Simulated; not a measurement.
# AlGaH (quartet): wave-function methods side by side at scale of all distances = 2.364, 6-31G, part 2 of 2

Gaussian basis; 6-31G, core rule «outside noble gas», up to 19 orbitals frozen. Earlier steps stand in the parts before.

## 11. CASSCF and MRCISD+Q, 7 electrons in 9 orbitals

The input, in.yaml:

```yaml
crystal:
  periodic: [false, false, false]
  atoms:
    - {symbol: Al, position_ang: [0.000000, 0.000000, 4.866294]}
    - {symbol: Ga, position_ang: [0.000000, 0.000000, -0.590764]}
    - {symbol: H, position_ang: [0.000000, 0.000000, -4.275530]}
basis:
  gaussian: {orbitals: 6-31G}
magnetization: {spin_polarized: false, initial_magnetization: 3}
correlation: {method: fic_mrcisd_q, electrons: outside_noble_gas, active_space: {window: {electrons: 7, orbitals: 9}, shells: [{species: Al, l: s, shell: 3}, {species: Al, l: p, shell: 3}, {species: Ga, l: s, shell: 4}, {species: Ga, l: p, shell: 4}, {species: H, l: s, shell: 1}]}}
```

Command:

```
$ dft run in.yaml --threads 1 --pin off --events-out ev --progress --plain --max-ram 2393MiB
```

Standard output (excerpt; [...] marks lines left out):

```text
Functional definition: HF
  name "HF"
  cite "Fock, Z. Phys. 61, 126 (1930) doi:10.1007/BF01340294"
  parent pbe
[...]
703 factors; integrals over basis functions are off by at most 1.8e-7 eV
[...]
mean field -58919.43247275 eV, -2165.2492063480 hartree, gradient 1.6e-6 eV, S^2 3.750000; 21 other end points of the search recorded, 0 dependent functions left out
reference -58919.43247275 eV, -2165.2492063480 hartree; 24, 21 occupied and 20, 23 virtual orbitals, 703 factors
state -58920.69098500 eV, -2165.2954558201 hartree
contracted CI cycle   1: correlation 0.00000000 eV, 0.0000000000 hartree, residual 3.44e0 eV
contracted CI cycle   2: correlation -0.33313492 eV, -0.0122424824 hartree, residual 9.38e-1 eV
contracted CI cycle   3: correlation -0.35406590 eV, -0.0130116818 hartree, residual 1.84e-1 eV
contracted CI cycle   4: correlation -0.35504795 eV, -0.0130477716 hartree, residual 4.51e-2 eV
contracted CI cycle   5: correlation -0.35510529 eV, -0.0130498788 hartree, residual 1.32e-2 eV
contracted CI cycle   6: correlation -0.35511190 eV, -0.0130501216 hartree, residual 4.85e-3 eV
contracted CI cycle   7: correlation -0.35511277 eV, -0.0130501537 hartree, residual 2.03e-3 eV
contracted CI cycle   8: correlation -0.35511288 eV, -0.0130501578 hartree, residual 6.49e-4 eV
state -58920.69098500 eV, -2165.2954558201 hartree; corrected -58921.05163890 eV, -2165.3087096065 hartree
Total energy: -58921.05163890 eV, -2165.3087096065 hartree
Checks for a lower state left out: starts, orbital_swaps
```

Wall time 7 s (1 thread of Arm Neoverse V2, shared host); peak memory 0.31 GiB.

From the report: 1,140 determinants; active occupations 1.93, 1.91, 1.00, 1.00, 1.00, 0.04, 0.04, 0.04, 0.04.

## 12. CASSCF and NEVPT4(SD), 7 electrons in 9 orbitals

The input, in.yaml:

```yaml
crystal:
  periodic: [false, false, false]
  atoms:
    - {symbol: Al, position_ang: [0.000000, 0.000000, 4.866294]}
    - {symbol: Ga, position_ang: [0.000000, 0.000000, -0.590764]}
    - {symbol: H, position_ang: [0.000000, 0.000000, -4.275530]}
basis:
  gaussian: {orbitals: 6-31G}
magnetization: {spin_polarized: false, initial_magnetization: 3}
correlation: {method: fic_nevpt4_sd, electrons: outside_noble_gas, active_space: {window: {electrons: 7, orbitals: 9}, shells: [{species: Al, l: s, shell: 3}, {species: Al, l: p, shell: 3}, {species: Ga, l: s, shell: 4}, {species: Ga, l: p, shell: 4}, {species: H, l: s, shell: 1}]}}
```

The command is unchanged.

Standard output (excerpt; [...] marks lines left out):

```text
Functional definition: HF
  name "HF"
  cite "Fock, Z. Phys. 61, 126 (1930) doi:10.1007/BF01340294"
  parent pbe
[...]
703 factors; integrals over basis functions are off by at most 1.8e-7 eV
[...]
mean field -58919.43247275 eV, -2165.2492063480 hartree, gradient 1.6e-6 eV, S^2 3.750000; 21 other end points of the search recorded, 0 dependent functions left out
reference -58919.43247275 eV, -2165.2492063480 hartree; 24, 21 occupied and 20, 23 virtual orbitals, 703 factors
state -58920.69098500 eV, -2165.2954558201 hartree
state -58920.69098500 eV, -2165.2954558201 hartree; corrected -58921.02277498 eV, -2165.3076488768 hartree
Total energy: -58921.02277498 eV, -2165.3076488768 hartree
Checks for a lower state left out: starts, orbital_swaps
```

Wall time 7 s (1 thread of Arm Neoverse V2, shared host); peak memory 0.31 GiB.

From the report: 1,140 determinants; active occupations 1.93, 1.91, 1.00, 1.00, 1.00, 0.04, 0.04, 0.04, 0.04.

## 13. CASSCF and NEVPT2, 7 electrons in 9 orbitals

The input, in.yaml:

```yaml
crystal:
  periodic: [false, false, false]
  atoms:
    - {symbol: Al, position_ang: [0.000000, 0.000000, 4.866294]}
    - {symbol: Ga, position_ang: [0.000000, 0.000000, -0.590764]}
    - {symbol: H, position_ang: [0.000000, 0.000000, -4.275530]}
basis:
  gaussian: {orbitals: 6-31G}
magnetization: {spin_polarized: false, initial_magnetization: 3}
correlation: {method: sc_nevpt2, electrons: outside_noble_gas, active_space: {window: {electrons: 7, orbitals: 9}, shells: [{species: Al, l: s, shell: 3}, {species: Al, l: p, shell: 3}, {species: Ga, l: s, shell: 4}, {species: Ga, l: p, shell: 4}, {species: H, l: s, shell: 1}]}}
```

Same command.

Standard output (excerpt; [...] marks lines left out):

```text
Functional definition: HF
  name "HF"
  cite "Fock, Z. Phys. 61, 126 (1930) doi:10.1007/BF01340294"
  parent pbe
[...]
703 factors; integrals over basis functions are off by at most 1.8e-7 eV
[...]
mean field -58919.43247275 eV, -2165.2492063480 hartree, gradient 1.6e-6 eV, S^2 3.750000; 21 other end points of the search recorded, 0 dependent functions left out
reference -58919.43247275 eV, -2165.2492063480 hartree; 24, 21 occupied and 20, 23 virtual orbitals, 703 factors
state -58920.69098500 eV, -2165.2954558201 hartree
state -58920.69098500 eV, -2165.2954558201 hartree; corrected -58920.91513497 eV, -2165.3036931795 hartree
Total energy: -58920.91513497 eV, -2165.3036931795 hartree
Checks for a lower state left out: starts, orbital_swaps
```

It took 6 s on 1 thread of Arm Neoverse V2, shared host.

From the report: 1,140 determinants; active occupations 1.93, 1.91, 1.00, 1.00, 1.00, 0.04, 0.04, 0.04, 0.04.

## 14. Full CI

The input, in.yaml:

```yaml
crystal:
  periodic: [false, false, false]
  atoms:
    - {symbol: Al, position_ang: [0.000000, 0.000000, 4.866294]}
    - {symbol: Ga, position_ang: [0.000000, 0.000000, -0.590764]}
    - {symbol: H, position_ang: [0.000000, 0.000000, -4.275530]}
basis:
  gaussian: {orbitals: 6-31G}
magnetization: {spin_polarized: false, initial_magnetization: 3}
correlation: {method: fci, electrons: outside_noble_gas}
```

Launched as before.

Standard output (excerpt; [...] marks lines left out):

```text
Functional definition: HF
  name "HF"
  cite "Fock, Z. Phys. 61, 126 (1930) doi:10.1007/BF01340294"
  parent pbe
[...]
703 factors; integrals over basis functions are off by at most 1.8e-7 eV
[...]
mean field -58919.43247275 eV, -2165.2492063480 hartree, gradient 1.6e-6 eV, S^2 3.750000; 21 other end points of the search recorded, 0 dependent functions left out
[...]
determinant -58919.43247275 eV, -2165.2492063480 hartree, with singles and doubles -58921.04522155 eV, -2165.3084737729 hartree
determinant -58919.39893401 eV, -2165.2479738219 hartree, with singles and doubles -58921.00170130 eV, -2165.3068744334 hartree
determinant -58919.38521789 eV, -2165.2474697638 hartree, with singles and doubles -58920.98628627 eV, -2165.3063079414 hartree
determinant -58919.43247275 eV, -2165.2492063480 hartree, with singles and doubles -58921.04538413 eV, -2165.3084797477 hartree
determinant -58919.39893401 eV, -2165.2479738219 hartree, with singles and doubles -58921.00038460 eV, -2165.3068260454 hartree
determinant -58919.38521789 eV, -2165.2474697638 hartree, with singles and doubles -58920.98577690 eV, -2165.3062892226 hartree
19 core orbitals not correlated: weight in the atoms' cores, before any rotation towards them, 1.000 or more for the frozen orbitals, at most 0.000 for the correlated occupied ones
reference -58919.43247275 eV, -2165.2492063480 hartree; 5, 2 occupied and 20, 23 virtual orbitals, 703 factors
state -58921.06493106 eV, -2165.3091980842 hartree
Total energy: -58921.06493106 eV, -2165.3091980842 hartree
```

Run time: 2.5 min. Hardware: 1 thread of Arm Neoverse V2, shared host; peak memory 0.82 GiB.

From the report: 3,984,750 determinants, symmetry B1.

## 15. Full CI in the symmetry of the determinant

in.yaml, as its differences from that of step 14:

```diff
@@ -7,3 +7,3 @@
 basis:
-  gaussian: {orbitals: 6-31G}
+  gaussian: {orbitals: 6-31G, occupation: {up: {"A1": 14, "A2": 1, "B1": 4, "B2": 5}, down: {"A1": 12, "A2": 1, "B1": 4, "B2": 4}}}
 magnetization: {spin_polarized: false, initial_magnetization: 3}
```

The command is unchanged.

Standard output (excerpt; [...] marks lines left out):

```text
Functional definition: HF
  name "HF"
  cite "Fock, Z. Phys. 61, 126 (1930) doi:10.1007/BF01340294"
  parent pbe
[...]
703 factors; integrals over basis functions are off by at most 1.8e-7 eV
[...]
mean field -58919.43247275 eV, -2165.2492063480 hartree, gradient 7.3e-6 eV, S^2 3.750000; 0 other end points of the search recorded, 0 dependent functions left out
[...]
19 core orbitals not correlated: weight in the atoms' cores, before any rotation towards them, 1.000 or more for the frozen orbitals, at most 0.000 for the correlated occupied ones
reference -58919.43247275 eV, -2165.2492063480 hartree; 5, 2 occupied and 20, 23 virtual orbitals, 703 factors
state -58921.06493107 eV, -2165.3091980847 hartree
Total energy: -58921.06493107 eV, -2165.3091980847 hartree
```

Run time: 36 s. Hardware: 1 thread of Arm Neoverse V2, shared host; peak memory 0.64 GiB.

From the report: 3,984,750 determinants, symmetry B2.

## 16. How many determinants matter

Natural occupations of the FCI state about the gap (report; correlated orbitals 1 to 10): 1.920, 1.906, 1.000, 0.922, 0.922, 0.114, 0.108, 0.041, 0.035, 0.008. The count of effectively unpaired electrons, Σ n²(2 − n)², is 3.13; a single determinant of this spin has 3.

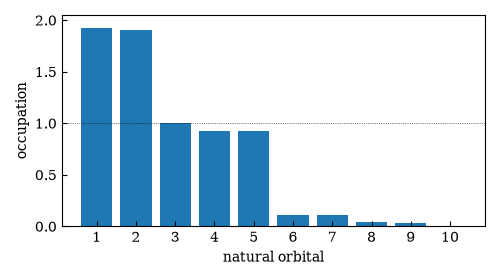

Natural occupations of the FCI state.

## 17. All levels against the top one

The yardstick is full CI for this spin, exact in this basis with these frozen cores. Rows without a time come out of other runs: HF, MP2 and CCSD of CCSD(T), CCSDT of CCSDT(Q), CASSCF and MRCISD of the multireference runs.

Differences are taken before rounding.

| method | energy from the lowest RHF (kJ/mol) | from FCI (kJ/mol) | time |
| --- | --- | --- | --- |
| RHF | 0.0 | +157.5 |  |
| UHF | -0.8 | +156.7 |  |
| RMP2 | -94.1 | +63.4 |  |
| UMP2 | -94.1 | +63.4 |  |
| CISD | -149.0 | +8.5 | 3.2 s |
| RCCSD | -155.6 | +1.9 |  |
| UCCSD | -155.7 | +1.9 |  |
| RCCSD(T) | -156.3 | +1.2 | 11 s |
| UCCSD(T) | -156.3 | +1.2 | 13 s |
| BCCD(T) | -156.3 | +1.2 | 11 s |
| RCCSDT | -157.4 | +0.1 |  |
| UCCSDT | -157.4 | +0.1 |  |
| RCCSDT(Q) | -157.5 | +0.1 | 17 s |
| UCCSDT(Q) | -157.5 | 0.0 | 22 s |
| CASSCF pair | -33.4 | +124.1 |  |
| NEVPT2 pair | -102.7 | +54.8 | 9.5 s |
| MRCISD pair | -151.7 | +5.9 |  |
| MRCISD+Q pair | -159.8 | -2.3 | 10 s |
| CASSCF valence | -121.4 | +36.1 |  |
| NEVPT2 valence | -143.1 | +14.5 | 6 s |
| NEVPT4(SD) valence | -153.4 | +4.1 | 7 s |
| MRCISD valence | -155.7 | +1.8 |  |
| MRCISD+Q valence | -156.2 | +1.3 | 7 s |
| FCI | -157.5 | 0 | 2.5 min |

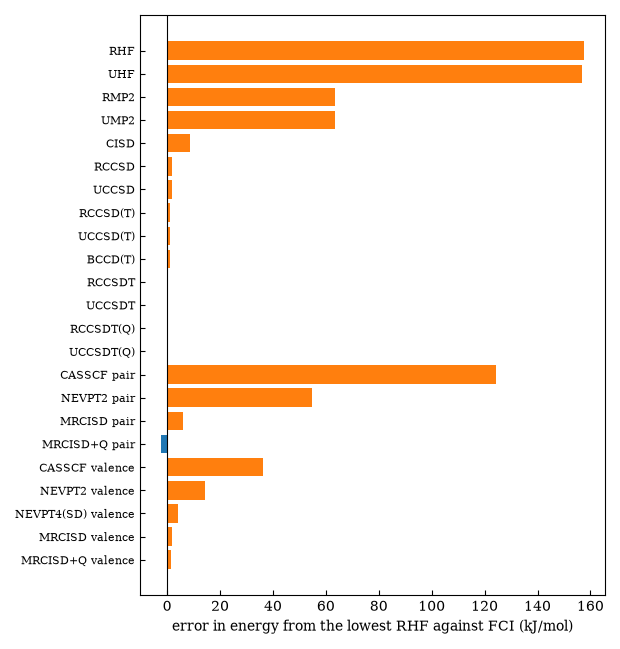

Deviations from FCI, method by method.

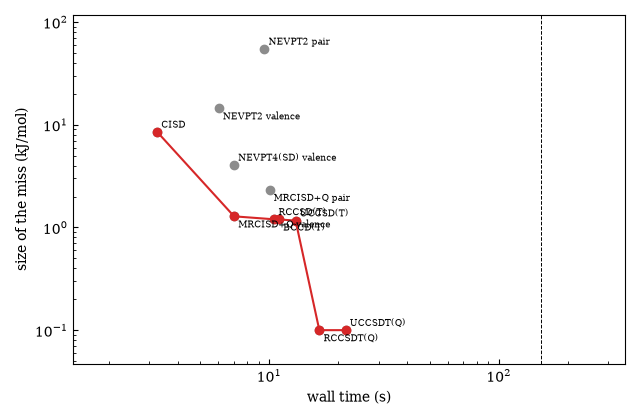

Miss against cost. Red marks the levels that no quicker level drawn beats (of those quicker than the yardstick), and the dashed line is the time of FCI. Misses under 0.1 kJ/mol are drawn at that value. Times are from a shared host.

## 18. What came out

What follows sums up all 2 parts.

| quantity | value |
| --- | --- |
| FCI below the RHF energy | -1.6325 eV |
| RMP2 from FCI | +63.4 kJ/mol |
| UMP2 from FCI | +63.4 kJ/mol |
| RCCSD from FCI | +1.9 kJ/mol |
| RCCSD(T) from FCI | +1.2 kJ/mol |
| UCCSD(T) from FCI | +1.2 kJ/mol |
| RCCSDT(Q) from FCI | +0.1 kJ/mol |
| UCCSDT(Q) from FCI | 0.0 kJ/mol |
| NEVPT2 pair from FCI | +54.8 kJ/mol |
| MRCISD+Q pair from FCI | -2.3 kJ/mol |
| NEVPT2 valence from FCI | +14.5 kJ/mol |
| levels within 1 kcal/mol (43 meV) | RCCSD, UCCSD, RCCSD(T), UCCSD(T), BCCD(T), RCCSDT, UCCSDT, RCCSDT(Q), UCCSDT(Q), MRCISD+Q pair, NEVPT4(SD) valence, MRCISD valence, MRCISD+Q valence |
| T1 diagnostic | 0.012 |
| effectively unpaired electrons | 3.13 |

What this shows: RCCSD(T) misses by +1.2 kJ/mol, 0.8 % of the correlation energy. MRCISD+Q pair falls below full CI: the +Q correction isn't variational, and the cores differ from full CI's. One determinant dominates. Of the multireference levels listed MRCISD+Q valence comes nearest in total energy (+1.3 kJ/mol), which doesn't show that its space is the better one. These misses are within one basis, not against nature; the frozen cores of restricted and unrestricted runs differ, which can shift their rows.

UCCSDT(Q) reaches 0.0 kJ/mol from the reference in 22 s, where FCI took 2.5 min; the quickest level in the cost chart, CISD, takes 3.2 s and misses by 8.5 kJ/mol.
